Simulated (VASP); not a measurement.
# SrBi₃: crystal structure

SrBi₃ in the cubic space group Pm3̄m, a = 4.986 Å. The picture shows the structure after relaxing cell and atoms with PBEsol in VASP.

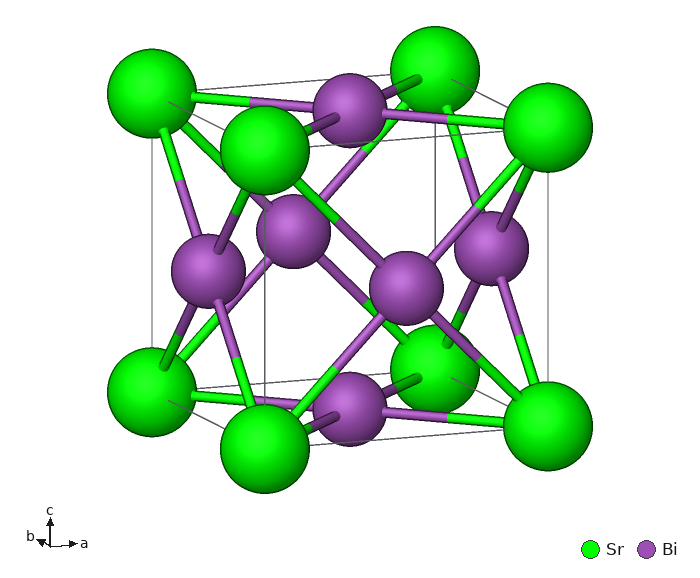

Thin lines mark the conventional cell.

Each Sr has twelve Bi neighbours, 3.53 Å away, at the corners of a regular cuboctahedron. Each Bi has four Sr neighbours, 3.53 Å away, in a flat square.

The conventional cell holds 1 formula unit in 124.0 Å³, which makes a density of 9.57 g/cm³.

The run (VASP, cell relaxation, PBEsol, SrBi3, 4 atoms, k-mesh 10×10×10, cutoff 450 eV) took 23 s on 8 MPI ranks of Intel Xeon 6975P-C (Granite Rapids), shared host.
